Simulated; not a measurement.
# BaTiO3: geometry relaxation (part 1 of 3)

BaTiO3 (P1, 30 atoms in the cell), computed with DFT PBE, scalar-relativistic, plane waves, PAW, no spin polarisation.

The structure derives from a Materials Project entry. It belongs to a series of runs on one base structure; here: the perfect supercell shaken and relaxed. Figures and captions count atoms from 1; the log counts them from 0 in places.

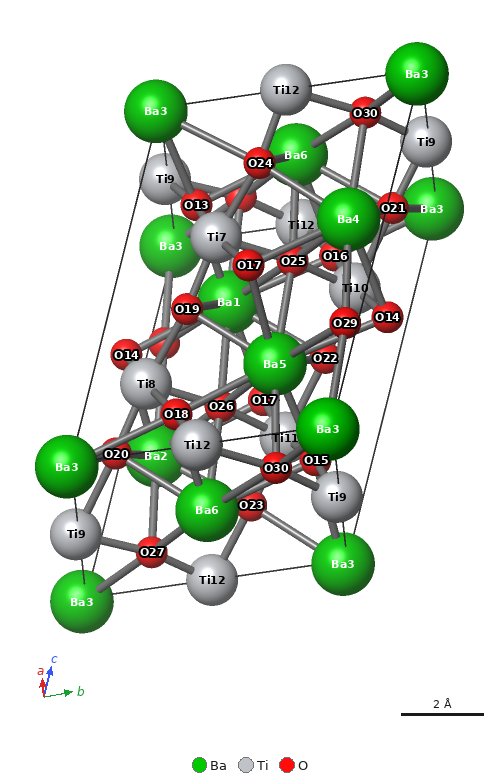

Figure 1. The input geometry (ball-and-stick view of the cell of the calculation, seen at an oblique angle; atoms are numbered from 1 in the order of the input).

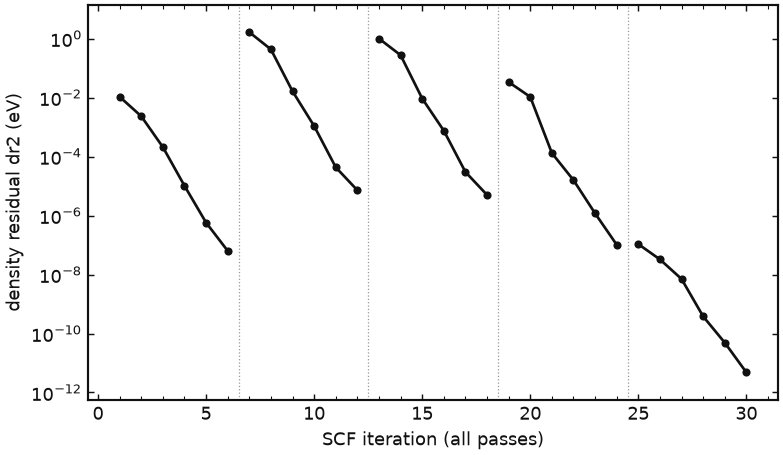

Figure 2. Convergence of the self-consistent field: density residual dr2 against the SCF iteration. The dotted lines part the SCF passes of the relaxation: geometry steps, rejected trials and re-solves on a re-selected basis. The 5 passes take 6 iterations each, 30 in all.

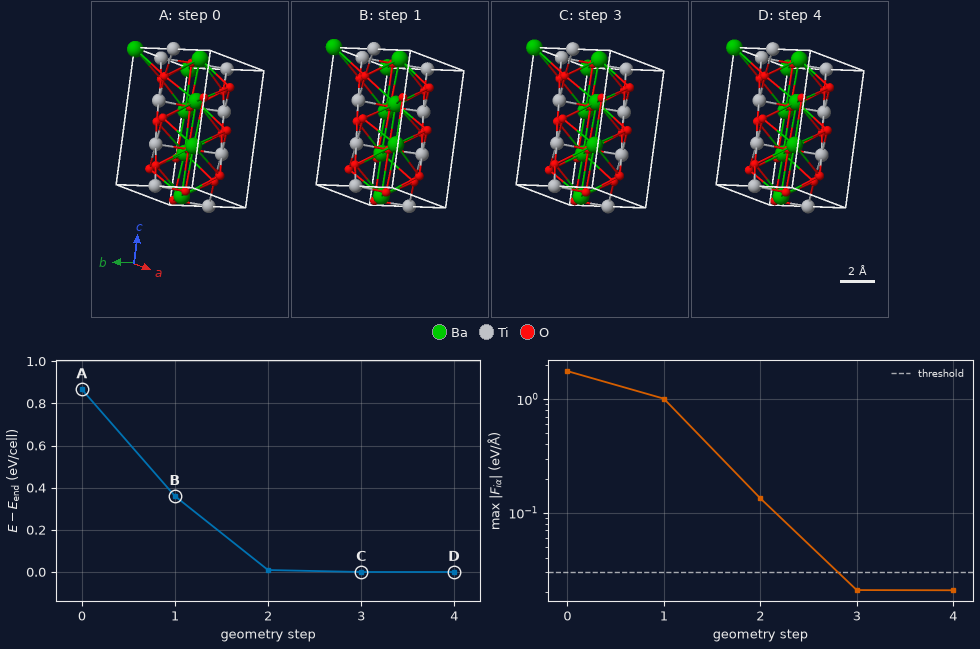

Figure 3. Frames of the relaxation (ball-and-stick view of the cell of the calculation, seen at an oblique angle) above the curves, on which the letters mark them (the first geometry is step 0 here and step 1 in the log).

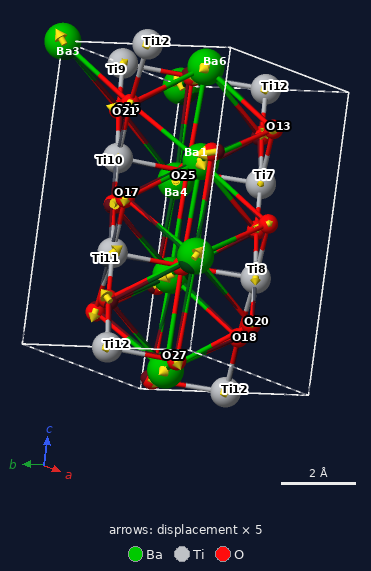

Figure 4. Start (faint) and end (solid) with the displacements as yellow arrows, magnified 5 times (ball-and-stick view of the cell of the calculation, seen at an oblique angle). After 4 geometry steps the energy has fallen by 0.867 eV per cell of the calculation. The largest force component goes from 1.8 to 0.021 eV/Å. The largest move is that of O28, 0.13 Å. Largest moves by element: O 0.13 Å, Ba 0.10 Å, Ti 0.09 Å. The cell doesn't change. Among the contacts that change: Ti10–O28 1.887 → 2.036 Å, Ba2–O27 2.758 → 2.893 Å, Ba5–O19 2.671 → 2.795 Å, Ba2–O28 3.017 → 2.894 Å. Among the angles that change: Ba3–O30–Ba6 173.2° → 179.2°, O21–Ti9–O27 99.4° → 93.5°, O15–Ti11–O17 166.3° → 171.8°. The space group (tolerance 0.01 Å) goes from P1 (No. 1) to Cm (No. 8). (Atoms are counted from 1 in the order of the input.)

The input that produced these results follows, with the program's output.

## The input
```yaml
crystal:
  lattice:
    - [3.9725052574, 0.0, -5.830770831]
    - [-3.9725052574, 0.0, -5.830770831]
    - [0.0, 8.6713335263, -2.9153854155]
  atoms:
    - { symbol: Ba, position: [0.328501859, 0.3358631911, 0.6718608304] }
    - { symbol: Ba, position: [0.1571542066, 0.1673250339, 0.3229108506] }
    - { symbol: Ba, position: [1.0039091395, 0.987981519, -0.0107525631] }
    - { symbol: Ba, position: [0.82511435, 0.8262119045, 0.6651941473] }
    - { symbol: Ba, position: [0.6678816583, 0.647503138, 0.3367607112] }
    - { symbol: Ba, position: [0.5035726251, 0.4914767395, 1.0035141315] }
    - { symbol: Ti, position: [0.8238936893, 0.318501379, 0.667880608] }
    - { symbol: Ti, position: [0.6554794966, 0.1524909058, 0.3373938413] }
    - { symbol: Ti, position: [0.4870610094, 0.9907988733, -0.0052733177] }
    - { symbol: Ti, position: [0.317611453, 0.8208706345, 0.6637109009] }
    - { symbol: Ti, position: [0.1500494903, 0.6613170021, 0.3242164373] }
    - { symbol: Ti, position: [0.9952028784, 0.4818469816, 0.001339139] }
    - { symbol: O, position: [0.6807660457, 0.1793918045, 0.8279642852] }
    - { symbol: O, position: [0.5060475686, 0.0161163318, 0.4904423589] }
    - { symbol: O, position: [0.341643648, 0.8408179294, 0.1688182455] }
    - { symbol: O, position: [0.1773477715, 0.6825034861, 0.8239598057] }
    - { symbol: O, position: [0.0078278864, 0.5101881563, 0.4994326807] }
    - { symbol: O, position: [0.8435615857, 0.3405085366, 0.1600843067] }
    - { symbol: O, position: [0.7560040295, 0.2606884308, 0.4981835383] }
    - { symbol: O, position: [0.5910319769, 0.0892143331, 0.17240373] }
    - { symbol: O, position: [0.4344713547, 0.9142128229, 0.8360278472] }
    - { symbol: O, position: [0.2481657557, 0.7595855706, 0.5010382612] }
    - { symbol: O, position: [0.0937459373, 0.5820540972, 0.1629654998] }
    - { symbol: O, position: [0.9162797458, 0.4340811014, 0.8300627206] }
    - { symbol: O, position: [0.5892623231, 0.5987639326, 0.6624348029] }
    - { symbol: O, position: [0.423726116, 0.4260045679, 0.3334707367] }
    - { symbol: O, position: [0.2499946655, 0.2637983488, 1.0054638777] }
    - { symbol: O, position: [0.1018352486, 0.0758797926, 0.6700269133] }
    - { symbol: O, position: [0.9115071477, 0.9332010682, 0.3290666875] }
    - { symbol: O, position: [0.7435247378, 0.7702752809, 1.0021870352] }
basis:
  ecutwfc: 420
  xc_grid: 2
kpoints:
  mp_grid: { grid: [2, 2, 2], shift: [0.5, 0.5, 0.5] }
hamiltonian:
  xc: pbe
scf:
  occupations: { method: gaussian, width: 0.02 }
output:
  forces: true
  stress: false
  eigenvalues: true
relax:
  adjacent_minimum: "off"
  f_tol: 0.03
  max_steps: 25
```

Launched with:
```bash
dft run input.yaml --threads 8 --pin off --max-ram 16384MiB --backend cpu --events-out ev --progress --plain --runs-dir out
```

## What the program printed
```
Engine: dft, aarch64-unknown-linux-gnu
Pseudopotentials: kind: paw
Pseudopotential: Ba, paw, valence charge 10, recommended cutoff 420 eV (normal), Ba.paw
Pseudopotential: Ti, paw, valence charge 12, recommended cutoff 420 eV (normal), Ti.paw
Pseudopotential: O, paw, valence charge 6, recommended cutoff 420 eV (normal), O.paw
Functional definition: PBE
  parameter kappa = 0.804
  parameter beta = 0.06672455060314922
  exchange = pbe_x(kappa = kappa, mu = beta*pi^2/3)
  correlation = pbe_c(beta = beta)
Crystal: 30 atoms, lattice volume = 401.704 Å³
Basis set: ecut = 420 eV, 7865 PW (Γ), exchange–correlation on 96×96×128 points (8 copies of the dense FFT grid, shifted against one another)
Bands: 150, of which v1, the nominal top of the filled ones, is band 120 counted from 1 (119 counted from 0)
Symmetry: 1 space group operations
Space group: P1 (ITA 1), of the structure as read, at distance tolerance 7.4e-5 Å
k-points: 4 of 8 (time reversal used)
Non-local potential: Ba, projectors of the file, l = 0: 3, l = 1: 2, l = 2: 2, l = 3: 2
Non-local potential: Ti, projectors of the file, l = 0: 3, l = 1: 2, l = 2: 3, l = 3: 1
Non-local potential: O, projectors of the file, l = 0: 2, l = 1: 2, l = 2: 1
PAW form: soft (Blöchl's): semilocal exchange-correlation on the pseudo side does not see the compensation charge
PAW one-centre angular grid: Ba, 194 points (default); XC on 64 Gauss nodes
PAW one-centre angular grid: Ti, 590 points (default); XC on 64 Gauss nodes
PAW one-centre angular grid: O, 110 points (default); XC on 64 Gauss nodes
Initial density: superposition of atomic densities (neutral atoms: chi_scale 0, normalization atom), corrected by the library's trained network
Initial wavefunctions: pseudopotential atomic-orbital guess
Functional: x = pbe(κ = 0.804, μ = 0.2195149727645171), c = pbe(β = 0.06672455060314922)
SCF iter   1: F=—  HF=-60956.924295 eV  |F-HF|=—  |Δ(HF+E_count)|=         —  Δρ=1.70e-3  dr2=1.06e-2  ethr=1.77e-3  ⟨swp⟩=6.0  Hψ=2481  notcnv=0  defer=15
preconditioner: auto → Resta (q_TF=auto, 2.504 Å⁻¹)  ε∞=5.7  [insulator: Δε(μ)=2.330 eV  Ē_g=11.875 eV  σ=0.020 eV  W_gap=1.00  n_scr=102 (ndim 8)  ℏωp=25.7 eV  f_vac=0.000  D(μ)=0.00/eV (n_scr^D=0)  ε∞_Penn≈5.7]
SCF iter   2: F=—  HF=-60956.923116 eV  |F-HF|=—  |Δ(HF+E_count)|=   1.18e-3  Δρ=7.94e-4  dr2=2.32e-3  ethr=4.42e-6  ⟨swp⟩=2.0  Hψ=1175  notcnv=0  defer=74
SCF iter   3: F=—  HF=-60956.924180 eV  |F-HF|=—  |Δ(HF+E_count)|=   1.06e-3  Δρ=1.69e-4  dr2=2.09e-4  ethr=9.66e-7  ⟨swp⟩=2.0  Hψ=712  notcnv=0  defer=74
iter 4 did not close the SCF: its close was put off for the readings that it lacked (scf_convergence_deferred on its scf_iter line)
SCF iter   4: F=-60956.924178 eV  HF=-60956.924179 eV  |F-HF|=1.07e-6  |Δ(HF+E_count)|=   1.22e-6  Δρ=4.79e-5  dr2=1.02e-5  ethr=8.69e-8  ⟨swp⟩=2.0  Hψ=718  notcnv=0  defer=74
iter 5 did not close the SCF: its close was put off for the readings that it lacked (scf_convergence_deferred on its scf_iter line)
SCF iter   5: F=-60956.924181 eV  HF=-60956.924181 eV  |F-HF|=1.40e-7  |Δ(HF+E_count)|=   2.34e-6  Δρ=1.33e-5  dr2=5.74e-7  ethr=4.23e-9  ⟨swp⟩=2.0  Hψ=982  notcnv=0  defer=74
SCF iter   6: F=-60956.924181 eV  HF=-60956.924181 eV  |F-HF|=4.49e-9  |Δ(HF+E_count)|=   8.96e-8  Δρ=4.15e-6  dr2=6.34e-8  ethr=2.39e-10  ⟨swp⟩=9.5  Hψ=2880  notcnv=0
SCF 1 converged in 6 iterations: F = -60956.924181 eV  dr2 = 6.34e-8
  greatest PAW one-centre occupation: 0.999 electrons in one spin orbital (limit 2), on the Ti atom at site 7 (counted from 0), in its partial waves of l = 0
relax step   1: F+E_penalty+E_count = -60956.92418114 eV  Δ(F+E_penalty+E_count) = +0.000e0 eV  max|allowed force component| = 1.769e0 eV/Å  Δτ_max = 0.0000 Å  (6 SCF iters, dr2 threshold 2.25e-5 eV, accepted)
Initial density: handed on by an earlier stage of this run
Initial wavefunctions: those handed on with the density
iter 1 solved again at ethr=6.75e-4 eV; its pass at ethr=3.10e-3 eV (dr2=1.62e0 eV) is discarded
SCF iter   1: F=—  HF=-60957.811201 eV  |F-HF|=—  |Δ(HF+E_count)|=         —  Δρ=1.41e-2  dr2=1.64e0  ethr=6.75e-4  ⟨swp⟩=1.0  Hψ=2288  notcnv=0  defer=74
preconditioner: auto → Resta (q_TF=auto, 2.504 Å⁻¹)  ε∞=5.6  [insulator: Δε(μ)=2.306 eV  Ē_g=11.923 eV  σ=0.020 eV  W_gap=1.00  n_scr=102 (ndim 8)  ℏωp=25.7 eV  f_vac=0.000  D(μ)=0.00/eV (n_scr^D=0)  ε∞_Penn≈5.6]
SCF iter   2: F=—  HF=-60957.537614 eV  |F-HF|=—  |Δ(HF+E_count)|=   2.74e-1  Δρ=6.26e-3  dr2=4.29e-1  ethr=6.75e-4  ⟨swp⟩=2.0  Hψ=758  notcnv=0  defer=74
SCF iter   3: F=—  HF=-60957.432648 eV  |F-HF|=—  |Δ(HF+E_count)|=   1.05e-1  Δρ=1.30e-3  dr2=1.63e-2  ethr=1.79e-4  ⟨swp⟩=2.8  Hψ=820  notcnv=0  defer=96
SCF iter   4: F=—  HF=-60957.430563 eV  |F-HF|=—  |Δ(HF+E_count)|=   2.09e-3  Δρ=4.71e-4  dr2=1.08e-3  ethr=6.80e-6  ⟨swp⟩=2.2  Hψ=938  notcnv=0  defer=96
SCF iter   5: F=—  HF=-60957.430746 eV  |F-HF|=—  |Δ(HF+E_count)|=   1.83e-4  Δρ=1.08e-4  dr2=4.31e-5  ethr=4.52e-7  ⟨swp⟩=2.0  Hψ=984  notcnv=0  defer=96
SCF iter   6: F=-60957.430778 eV  HF=-60957.430780 eV  |F-HF|=1.83e-6  |Δ(HF+E_count)|=   3.34e-5  Δρ=4.97e-5  dr2=7.18e-6  ethr=1.80e-8  ⟨swp⟩=12.2  Hψ=2585  notcnv=0
SCF 2 converged in 6 iterations: F = -60957.430778 eV  dr2 = 7.18e-6
relax step   2: F+E_penalty+E_count = -60957.43077791 eV  Δ(F+E_penalty+E_count) = -5.066e-1 eV  max|allowed force component| = 1.012e0 eV/Å  Δτ_max = 0.1939 Å  (6 SCF iters, dr2 threshold 1.00e-4 eV, accepted)
iter 1 solved again at ethr=4.08e-4 eV; its pass at ethr=3.10e-3 eV (dr2=9.80e-1 eV) is discarded
SCF iter   1: F=—  HF=-60958.018072 eV  |F-HF|=—  |Δ(HF+E_count)|=         —  Δρ=1.12e-2  dr2=9.95e-1  ethr=4.08e-4  ⟨swp⟩=1.0  Hψ=2084  notcnv=0  defer=63
preconditioner: auto → Resta (q_TF=auto, 2.504 Å⁻¹)  ε∞=5.6  [insulator: Δε(μ)=2.613 eV  Ē_g=11.985 eV  σ=0.020 eV  W_gap=1.00  n_scr=102 (ndim 8)  ℏωp=25.7 eV  f_vac=0.000  D(μ)=0.00/eV (n_scr^D=0)  ε∞_Penn≈5.6]
SCF iter   2: F=—  HF=-60957.848658 eV  |F-HF|=—  |Δ(HF+E_count)|=   1.69e-1  Δρ=5.19e-3  dr2=2.73e-1  ethr=4.08e-4  ⟨swp⟩=2.0  Hψ=591  notcnv=0  defer=63
SCF iter   3: F=—  HF=-60957.782318 eV  |F-HF|=—  |Δ(HF+E_count)|=   6.63e-2  Δρ=1.05e-3  dr2=9.24e-3  ethr=1.14e-4  ⟨swp⟩=3.0  Hψ=825  notcnv=0  defer=95
SCF iter   4: F=—  HF=-60957.781500 eV  |F-HF|=—  |Δ(HF+E_count)|=   8.18e-4  Δρ=3.82e-4  dr2=7.51e-4  ethr=3.85e-6  ⟨swp⟩=2.2  Hψ=821  notcnv=0  defer=95
iter 5 did not close the SCF: its close was put off for the readings that it lacked (scf_convergence_deferred on its scf_iter line)
SCF iter   5: F=-60957.781590 eV  HF=-60957.781585 eV  |F-HF|=5.56e-6  |Δ(HF+E_count)|=   8.50e-5  Δρ=9.29e-5  dr2=2.99e-5  ethr=3.13e-7  ⟨swp⟩=2.0  Hψ=959  notcnv=0  defer=95
SCF iter   6: F=-60957.781601 eV  HF=-60957.781603 eV  |F-HF|=1.42e-6  |Δ(HF+E_count)|=   1.79e-5  Δρ=4.24e-5  dr2=4.98e-6  ethr=1.25e-8  ⟨swp⟩=10.5  Hψ=2562  notcnv=0
SCF 3 converged in 6 iterations: F = -60957.781601 eV  dr2 = 4.98e-6
  greatest PAW one-centre occupation: 0.999 electrons in one spin orbital (limit 2), on the Ti atom at site 11 (counted from 0), in its partial waves of l = 0
relax step   3: F+E_penalty+E_count = -60957.78160136 eV  Δ(F+E_penalty+E_count) = -3.508e-1 eV  max|allowed force component| = 1.345e-1 eV/Å  Δτ_max = 0.1278 Å  (6 SCF iters, dr2 threshold 6.40e-5 eV, accepted)
SCF iter   1: F=—  HF=-60957.799737 eV  |F-HF|=—  |Δ(HF+E_count)|=         —  Δρ=3.08e-3  dr2=3.34e-2  ethr=3.22e-4  ⟨swp⟩=3.5  Hψ=1096  notcnv=0  defer=97
preconditioner: auto → Resta (q_TF=auto, 2.504 Å⁻¹)  ε∞=5.6  [insulator: Δε(μ)=2.627 eV  Ē_g=12.006 eV  σ=0.020 eV  W_gap=1.00  n_scr=102 (ndim 8)  ℏωp=25.7 eV  f_vac=0.000  D(μ)=0.00/eV (n_scr^D=0)  ε∞_Penn≈5.6]
SCF iter   2: F=—  HF=-60957.792911 eV  |F-HF|=—  |Δ(HF+E_count)|=   6.83e-3  Δρ=1.65e-3  dr2=1.05e-2  ethr=1.39e-5  ⟨swp⟩=2.0  Hψ=715  notcnv=0  defer=97
SCF iter   3: F=—  HF=-60957.790212 eV  |F-HF|=—  |Δ(HF+E_count)|=   2.70e-3  Δρ=2.03e-4  dr2=1.31e-4  ethr=4.36e-6  ⟨swp⟩=2.0  Hψ=914  notcnv=0  defer=97
SCF iter   4: F=—  HF=-60957.790973 eV  |F-HF|=—  |Δ(HF+E_count)|=   7.61e-4  Δρ=7.07e-5  dr2=1.58e-5  ethr=5.46e-8  ⟨swp⟩=2.0  Hψ=982  notcnv=0  defer=97
SCF iter   5: F=—  HF=-60957.790976 eV  |F-HF|=—  |Δ(HF+E_count)|=   3.37e-6  Δρ=1.71e-5  dr2=1.18e-6  ethr=6.59e-9  ⟨swp⟩=2.5  Hψ=909  notcnv=0  defer=97
SCF iter   6: F=-60957.790977 eV  HF=-60957.790977 eV  |F-HF|=1.37e-8  |Δ(HF+E_count)|=   3.41e-7  Δρ=5.36e-6  dr2=1.02e-7  ethr=4.71e-10  ⟨swp⟩=12.0  Hψ=2766  notcnv=0
SCF 4 converged in 6 iterations: F = -60957.790977 eV  dr2 = 1.02e-7
relax step   4: F+E_penalty+E_count = -60957.79097651 eV  Δ(F+E_penalty+E_count) = -9.375e-3 eV  max|allowed force component| = 2.091e-2 eV/Å  Δτ_max = 0.0292 Å  (6 SCF iters, dr2 threshold 1.13e-6 eV, accepted)
iter 1 solved again at ethr=4.43e-11 eV; its pass at ethr=3.10e-3 eV (dr2=1.06e-7 eV) is discarded
SCF iter   1: F=—  HF=-60957.790772 eV  |F-HF|=—  |Δ(HF+E_count)|=         —  Δρ=5.74e-6  dr2=1.07e-7  ethr=4.43e-11  ⟨swp⟩=1.0  Hψ=1416  notcnv=0
preconditioner: auto → Resta (q_TF=auto, 2.504 Å⁻¹)  ε∞=5.6  [insulator: Δε(μ)=2.605 eV  Ē_g=11.984 eV  σ=0.020 eV  W_gap=1.00  n_scr=102 (ndim 8)  ℏωp=25.7 eV  f_vac=0.000  D(μ)=0.00/eV (n_scr^D=0)  ε∞_Penn≈5.6]
SCF iter   2: F=—  HF=-60957.790977 eV  |F-HF|=—  |Δ(HF+E_count)|=   2.04e-4  Δρ=2.71e-6  dr2=3.25e-8  ethr=4.17e-11  ⟨swp⟩=3.0  Hψ=2077  notcnv=0
iter 3 did not close the SCF: its close was put off for the readings that it lacked (scf_convergence_deferred on its scf_iter line)
SCF iter   3: F=-60957.790977 eV  HF=-60957.790977 eV  |F-HF|=2.05e-9  |Δ(HF+E_count)|=   1.91e-8  Δρ=1.07e-6  dr2=7.05e-9  ethr=1.35e-11  ⟨swp⟩=2.0  Hψ=773  notcnv=0
iter 4 did not close the SCF: its close was put off for the readings that it lacked (scf_convergence_deferred on its scf_iter line)
SCF iter   4: F=-60957.790977 eV  HF=-60957.790977 eV  |F-HF|=5.09e-11  |Δ(HF+E_count)|=   3.65e-9  Δρ=3.28e-7  dr2=3.79e-10  ethr=2.94e-12  ⟨swp⟩=2.0  Hψ=791  notcnv=0
iter 5 did not close the SCF: its close was put off for the readings that it lacked (scf_convergence_deferred on its scf_iter line)
SCF iter   5: F=-60957.790977 eV  HF=-60957.790977 eV  |F-HF|=8.73e-11  |Δ(HF+E_count)|=  1.02e-10  Δρ=1.54e-7  dr2=4.88e-11  ethr=1.00e-12  ⟨swp⟩=1.0  Hψ=503  notcnv=0
SCF iter   6: F=-60957.790977 eV  HF=-60957.790977 eV  |F-HF|=0.00e0  |Δ(HF+E_count)|=  7.28e-11  Δρ=4.62e-8  dr2=4.79e-12  ethr=1.00e-12  ⟨swp⟩=1.0  Hψ=1119  notcnv=0
SCF 5 converged in 6 iterations: F = -60957.790977 eV  dr2 = 4.79e-12
relax step   5: F+E_penalty+E_count = -60957.79097656 eV  Δ(F+E_penalty+E_count) = -4.408e-8 eV  max|allowed force component| = 2.083e-2 eV/Å  Δτ_max = 0.0000 Å  (6 SCF iters, accepted)
SCF converged after 6 iterations
Free energy (F): -60957.790977 eV
Harris-Foulkes:  -60957.790977 eV  (|F-HF|=0.00e0)
Internal energy: -60957.790977 eV  (E = F + TS)
E sigma→0 (E₀):  -60957.790977 eV
Fermi energy:    10.975415 eV
--- Per-component energies (eV) ---
  E_band       = -978.343387
  E_kinetic    = 5812.024483
  E_local      = -13107.522363  (includes V_loc(G=0)·N_el)
  E_nonlocal   = 1223.355377
  E_hartree    = 5110.767898
  E_xc         = -2945.081227
  E_vxc        = -3271.502748  (∫ρ·V_xc dr)
  E_paw        = -40468.423673  (= ΣΔE_a)
  E_vpaw       = -1856.278386  (= ΣTr[D̂ρ^β])
  E_aug_tail   = 0.044483  (compensation charges beyond the density's cutoff)
  E_ewald      = -16582.955955
  E_smearing   = -0.000000  (= −TS)
  E_closure    = 0.000000  (closes the sum)
  Σ components = -60957.790977   (vs F -60957.790977, Δ=0.00e0)
```

Cost: the PBE relaxation behind this (30 atoms in its input) took 30 s (wall time) on 8 threads of Arm Neoverse V1, with a peak memory of 1.4 GiB. The host was shared, and the program was a development build.
